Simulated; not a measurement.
Molecular dynamics of Na2Te

System: Na2Te.
Method: RKS revPBE-d3bj/def2-SVP.

The geometry comes from this level: r2SCAN-D4/def2-TZVP. Figures and captions count atoms from 1; the log counts them from 0 in places.

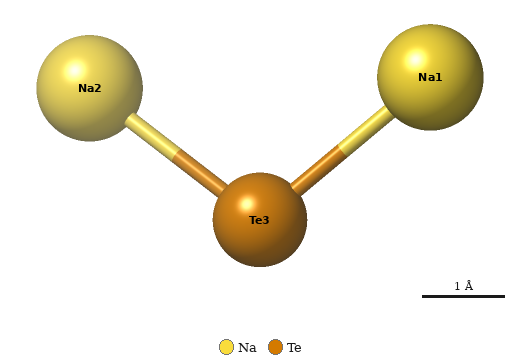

The structure as given in the input (ball-and-stick view, seen at a tilt; atoms are numbered from 1 in the order of the input). Sticks mark near contacts. Bond lengths as drawn: Na–Te 2.75 Å.

Results in brief:

- outcome: finished
- mean temperature over the second half: 99 K
- trajectory: 15 steps, 15 fs
- ensemble: nvt_langevin
- temperature in the input: 300 K
- time step: 1 fs
- potential energy (last step): −16123.3867 eV
- mean-field energy (last step): −16123.2585 eV
- dispersion energy (last step): −0.1282 eV
- SCF solution under orbital rotations (last step): stable
- largest force (length of the vector) (last step): 0.559 eV/Å
- dipole moment (last step): 6.98 D
- hardware: 4 threads of Arm Neoverse V2, 23 GiB of memory available, shared host
- wall time: 8 s (CPU time 26 s)
- peak memory: 0.29 GiB

So short a trajectory is not equilibrated. The logged temperature at the start can lie below the typed one, since it is counted over all degrees of freedom. The temperature stays far from the 300 K of the thermostat over the second half: the run isn't equilibrated.

Input:
```yaml
crystal:
  periodic: [false, false, false]
  atoms:
    - {symbol: Na, position_ang: [1.824164, -0.984801, -0.846980]}
    - {symbol: Na, position_ang: [-0.962423, 1.501003, 1.354638]}
    - {symbol: Te, position_ang: [-0.861742, -0.516202, -0.507658]}
basis:
  gaussian: {orbitals: def2-SVP}
hamiltonian: {xc: {name: revPBE}, dispersion: d3bj}
md: {timestep: 1 fs, n_steps: 15, ensemble: nvt_langevin, temperature: 300, initial_velocities: maxwell_boltzmann, friction: 0.01, seed: 93}
scf: {omitted_lower_state_checks: [starts]}
```

Command:
```bash
dft run in.yaml --threads 4 --pin off --events-out ev --progress --plain --max-ram 3916MiB
```

What the program printed:
```
Functional definition: revPBE
  name "revPBE"
  cite "Zhang & Yang, Phys. Rev. Lett. 80, 890 (1998) doi:10.1103/PhysRevLett.80.890"
  cite "Perdew, Burke & Ernzerhof, Phys. Rev. Lett. 77, 3865 (1996) doi:10.1103/PhysRevLett.77.3865"
  parameter kappa = 1.245
  parameter beta = 0.06672455060314922
  exchange = pbe_x(kappa = kappa, mu = beta*pi^2/3)
  correlation = pbe_c(beta = beta)
these checks for a lower state are left out or cut short: starts
670 factors; their error is unknown
mean field evaluation 1: about -16119.6494 eV, gradient 2.5e1 eV
mean field evaluation 2: about -16059.4889 eV, gradient 7.9e1 eV
mean field evaluation 4: about -16122.6906 eV, gradient 1.0e1 eV
mean field evaluation 8: about -16123.3565 eV, gradient 1.0e-1 eV
mean field evaluation 16: about -16123.2823 eV, gradient 7.4e-6 eV
mean field -16123.28234649 eV, -592.5196974801 hartree, gradient 7.4e-6 eV, S^2 0.000000; 0 other end points of the search recorded, 0 dependent functions left out
the calculation of the forces begins
reference -16123.28239487 eV, -592.5196992580 hartree; 23, 23 occupied and 33, 33 virtual orbitals, 670 factors
md step     0: t =     0.00 fs  T =   200.0 K  F+E_penalty+E_count = -16123.41061073 eV  E_kin = 0.077556 eV  (24 SCF iters)
these checks for a lower state are left out or cut short: starts, cluster_reference, orbital_swaps, neighbouring_geometries, increment
670 factors; their error is unknown
mean field -16123.28131422 eV, -592.5196595449 hartree, gradient 1.9e-5 eV, S^2 0.000000; 0 other end points of the search recorded, 0 dependent functions left out
[... from here on the field's lines of each further geometry are left out, up to the last ...]
md step     1: t =     1.00 fs  T =   205.5 K  F+E_penalty+E_count = -16123.40958055 eV  E_kin = 0.079682 eV  (25 SCF iters)
md step     2: t =     2.00 fs  T =   172.0 K  F+E_penalty+E_count = -16123.40846424 eV  E_kin = 0.066705 eV  (25 SCF iters)
md step     3: t =     3.00 fs  T =   199.5 K  F+E_penalty+E_count = -16123.40721714 eV  E_kin = 0.077365 eV  (25 SCF iters)
md step     4: t =     4.00 fs  T =   175.0 K  F+E_penalty+E_count = -16123.40575080 eV  E_kin = 0.067861 eV  (25 SCF iters)
md step     5: t =     5.00 fs  T =   168.1 K  F+E_penalty+E_count = -16123.40408997 eV  E_kin = 0.065184 eV  (25 SCF iters)
md step     6: t =     6.00 fs  T =   190.7 K  F+E_penalty+E_count = -16123.40221342 eV  E_kin = 0.073949 eV  (25 SCF iters)
md step     7: t =     7.00 fs  T =   135.6 K  F+E_penalty+E_count = -16123.40029804 eV  E_kin = 0.052592 eV  (25 SCF iters)
md step     8: t =     8.00 fs  T =   131.7 K  F+E_penalty+E_count = -16123.39835870 eV  E_kin = 0.051084 eV  (25 SCF iters)
md step     9: t =     9.00 fs  T =    93.4 K  F+E_penalty+E_count = -16123.39643509 eV  E_kin = 0.036232 eV  (19 SCF iters)
md step    10: t =    10.00 fs  T =    81.9 K  F+E_penalty+E_count = -16123.39463697 eV  E_kin = 0.031760 eV  (19 SCF iters)
md step    11: t =    11.00 fs  T =    79.3 K  F+E_penalty+E_count = -16123.39285098 eV  E_kin = 0.030749 eV  (19 SCF iters)
md step    12: t =    12.00 fs  T =    96.3 K  F+E_penalty+E_count = -16123.39110560 eV  E_kin = 0.037328 eV  (19 SCF iters)
md step    13: t =    13.00 fs  T =    89.4 K  F+E_penalty+E_count = -16123.38953640 eV  E_kin = 0.034658 eV  (19 SCF iters)
md step    14: t =    14.00 fs  T =   100.3 K  F+E_penalty+E_count = -16123.38814017 eV  E_kin = 0.038896 eV  (19 SCF iters)
the calculation of the forces begins
reference -16123.25849227 eV, -592.5188208539 hartree; 23, 23 occupied and 33, 33 virtual orbitals, 670 factors
these checks for a lower state are left out or cut short: starts
670 factors; their error is unknown
mean field -16123.25844412 eV, -592.5188190843 hartree, gradient 4.5e-5 eV, S^2 0.000000; 0 other end points of the search recorded, 0 dependent functions left out
the calculation of the forces begins
reference -16123.25849227 eV, -592.5188208539 hartree; 23, 23 occupied and 33, 33 virtual orbitals, 670 factors
md step    15: t =    15.00 fs  T =   117.6 K  F+E_penalty+E_count = -16123.38667562 eV  E_kin = 0.045598 eV  (12 SCF iters)
```

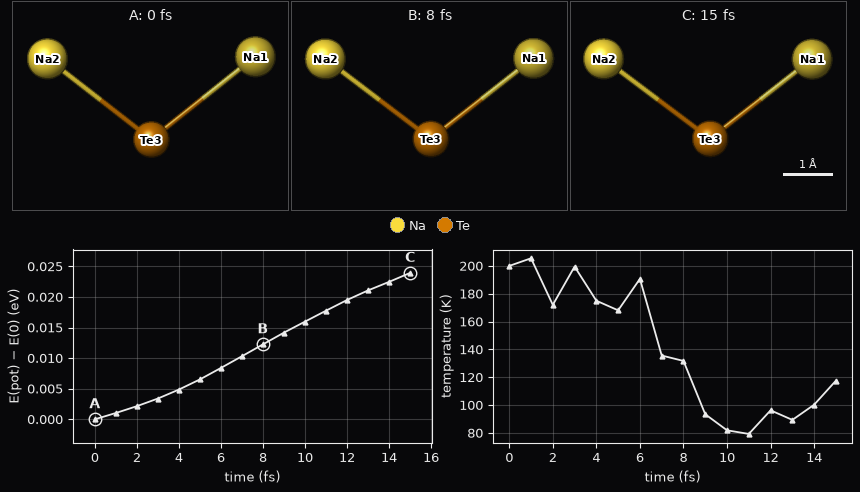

Frames of the molecular dynamics (ball-and-stick, seen at a tilt) above the curves, on which the letters mark them. The trajectory kept here has 16 frames over 15 fs. The temperature starts at 200 K, ranges from 79 to 205 K and averages 99 K over the second half. The potential energy ends 0.024 eV above its first value. After an unweighted best fit of the last frame on the first, the root-mean-square displacement is 0.04 Å.

```
Total energy: -16123.38672377 eV, -592.5235332745 hartree
Atom 0 at     1.751343    -1.009068    -0.856050 Å, force     0.524681    -0.074565    -0.050016 eV/Å
Atom 1 at    -0.983486     1.532623     1.375253 Å, force     0.029648     0.010636     0.010765 eV/Å
Atom 2 at    -0.853627    -0.520238    -0.499153 Å, force    -0.554329     0.063929     0.039251 eV/Å
Dipole moment:     1.080866     0.697583     0.676032 e Å
Checks for a lower state left out: starts
```

Trajectory as extended XYZ (Å, eV, eV/Å), 16 frames, from step=0 to step=15:
```
3
Properties=species:S:1:pos:R:3:forces:R:3 step=0 time_fs=0.0 energy=-16123.41061 temperature=200.0
Na    1.8242   -0.9848   -0.8470    0.1706  -0.0104  -0.0037
Na   -0.9624    1.5010    1.3546    0.0195   0.1252   0.1165
Te   -0.8617   -0.5162   -0.5077   -0.1901  -0.1148  -0.1128
3
Properties=species:S:1:pos:R:3:forces:R:3 step=1 time_fs=1.0 energy=-16123.40958 temperature=205.5
Na    1.8180   -0.9853   -0.8490    0.2011  -0.0155  -0.0074
Na   -0.9644    1.5034    1.3559    0.0202   0.1162   0.1081
Te   -0.8604   -0.5165   -0.5072   -0.2213  -0.1008  -0.1007
3
Properties=species:S:1:pos:R:3:forces:R:3 step=2 time_fs=2.0 energy=-16123.40846 temperature=172.0
Na    1.8123   -0.9866   -0.8510    0.2290  -0.0201  -0.0109
Na   -0.9660    1.5059    1.3575    0.0210   0.1072   0.0997
Te   -0.8592   -0.5166   -0.5065   -0.2500  -0.0871  -0.0888
3
Properties=species:S:1:pos:R:3:forces:R:3 step=3 time_fs=3.0 energy=-16123.40722 temperature=199.5
Na    1.8066   -0.9888   -0.8529    0.2556  -0.0246  -0.0143
Na   -0.9672    1.5084    1.3590    0.0218   0.0987   0.0918
Te   -0.8581   -0.5168   -0.5057   -0.2774  -0.0741  -0.0775
3
Properties=species:S:1:pos:R:3:forces:R:3 step=4 time_fs=4.0 energy=-16123.40575 temperature=175.0
Na    1.8008   -0.9911   -0.8549    0.2825  -0.0293  -0.0178
Na   -0.9684    1.5108    1.3603    0.0226   0.0911   0.0847
Te   -0.8573   -0.5170   -0.5049   -0.3051  -0.0618  -0.0669
3
Properties=species:S:1:pos:R:3:forces:R:3 step=5 time_fs=5.0 energy=-16123.40409 temperature=168.1
Na    1.7949   -0.9931   -0.8569    0.3095  -0.0341  -0.0215
Na   -0.9693    1.5125    1.3617    0.0233   0.0847   0.0788
Te   -0.8566   -0.5172   -0.5041   -0.3328  -0.0506  -0.0573
3
Properties=species:S:1:pos:R:3:forces:R:3 step=6 time_fs=6.0 energy=-16123.40221 temperature=190.7
Na    1.7888   -0.9954   -0.8588    0.3377  -0.0393  -0.0254
Na   -0.9702    1.5142    1.3632    0.0240   0.0781   0.0727
Te   -0.8559   -0.5175   -0.5033   -0.3617  -0.0389  -0.0473
3
Properties=species:S:1:pos:R:3:forces:R:3 step=7 time_fs=7.0 energy=-16123.40030 temperature=135.6
Na    1.7831   -0.9975   -0.8604    0.3650  -0.0442  -0.0292
Na   -0.9709    1.5160    1.3648    0.0246   0.0708   0.0659
Te   -0.8552   -0.5180   -0.5025   -0.3897  -0.0266  -0.0367
3
Properties=species:S:1:pos:R:3:forces:R:3 step=8 time_fs=8.0 energy=-16123.39836 temperature=131.7
Na    1.7778   -0.9997   -0.8616    0.3905  -0.0490  -0.0328
Na   -0.9717    1.5174    1.3659    0.0252   0.0649   0.0605
Te   -0.8547   -0.5185   -0.5019   -0.4157  -0.0160  -0.0277
3
Properties=species:S:1:pos:R:3:forces:R:3 step=9 time_fs=9.0 energy=-16123.39644 temperature=93.4
Na    1.7730   -1.0017   -0.8625    0.4140  -0.0535  -0.0362
Na   -0.9724    1.5190    1.3665    0.0257   0.0602   0.0561
Te   -0.8541   -0.5188   -0.5012   -0.4397  -0.0068  -0.0200
3
Properties=species:S:1:pos:R:3:forces:R:3 step=10 time_fs=10.0 energy=-16123.39464 temperature=81.9
Na    1.7687   -1.0032   -0.8625    0.4354  -0.0576  -0.0391
Na   -0.9733    1.5208    1.3671    0.0261   0.0554   0.0517
Te   -0.8538   -0.5189   -0.5007   -0.4615   0.0021  -0.0126
3
Properties=species:S:1:pos:R:3:forces:R:3 step=11 time_fs=11.0 energy=-16123.39285 temperature=79.3
Na    1.7646   -1.0045   -0.8618    0.4560  -0.0616  -0.0419
Na   -0.9748    1.5222    1.3683    0.0265   0.0503   0.0470
Te   -0.8535   -0.5188   -0.5002   -0.4826   0.0113  -0.0051
3
Properties=species:S:1:pos:R:3:forces:R:3 step=12 time_fs=12.0 energy=-16123.39111 temperature=96.3
Na    1.7607   -1.0057   -0.8604    0.4761  -0.0655  -0.0444
Na   -0.9766    1.5239    1.3699    0.0271   0.0433   0.0406
Te   -0.8535   -0.5190   -0.4999   -0.5031   0.0222   0.0038
3
Properties=species:S:1:pos:R:3:forces:R:3 step=13 time_fs=13.0 energy=-16123.38954 temperature=89.4
Na    1.7573   -1.0069   -0.8587    0.4939  -0.0689  -0.0465
Na   -0.9788    1.5263    1.3715    0.0278   0.0340   0.0321
Te   -0.8535   -0.5192   -0.4996   -0.5217   0.0348   0.0144
3
Properties=species:S:1:pos:R:3:forces:R:3 step=14 time_fs=14.0 energy=-16123.38814 temperature=100.3
Na    1.7544   -1.0079   -0.8573    0.5093  -0.0717  -0.0483
Na   -0.9812    1.5292    1.3733    0.0286   0.0231   0.0221
Te   -0.8535   -0.5197   -0.4994   -0.5379   0.0486   0.0261
3
Properties=species:S:1:pos:R:3:forces:R:3 step=15 time_fs=15.0 energy=-16123.38668 temperature=117.6
Na    1.7513   -1.0091   -0.8560    0.5247  -0.0746  -0.0500
Na   -0.9835    1.5326    1.3753    0.0296   0.0106   0.0108
Te   -0.8536   -0.5202   -0.4992   -0.5543   0.0639   0.0393
```
